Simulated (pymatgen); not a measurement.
# B₁₃C₂: powder lines when the lattice is scaled

B₁₃C₂ (space group R3̄m, No. 166), a = 5.649 Å and c = 12.087 Å (computed by DFT). Kinematic patterns for Mo Kα radiation (0.7107 Å), computed for this cell and for copies with all axes scaled by +0.5 % and +2.0 %.

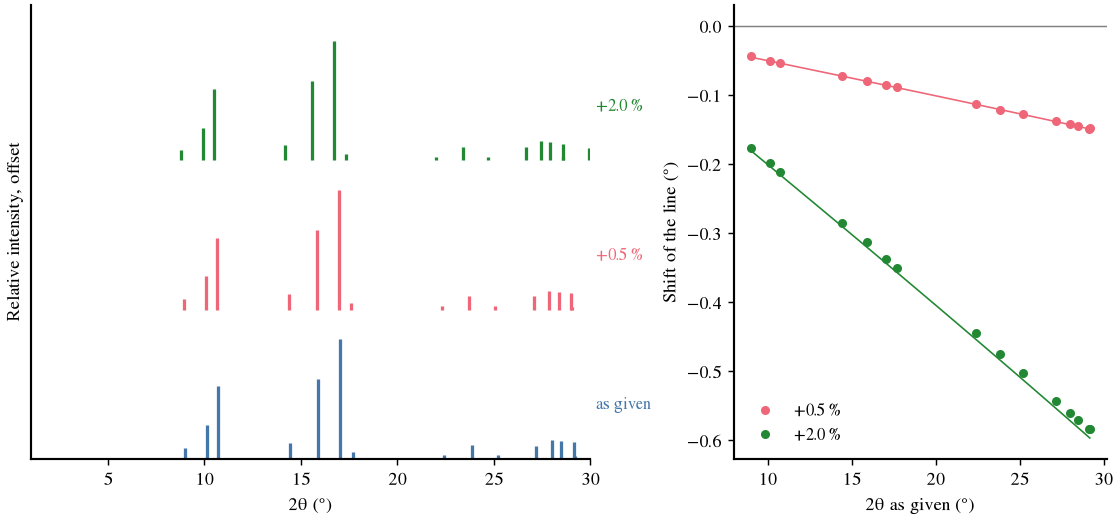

When every axis grows by 2.0 %, (101) at 8.99° moves by −0.18° and (027) at 29.18° by −0.58°. Differentiating Bragg's law gives Δ(2θ) = −2 tan θ · Δd/d (the curves on the right), so the same strain shifts lines at high angles most. That's why lattice constants are best taken from them.

Measured cost of the runs behind these results (pymatgen, X-ray powder pattern, B13C2): 2 runs, 1.2 s each, on 1 thread of Arm Neoverse V2, shared host.
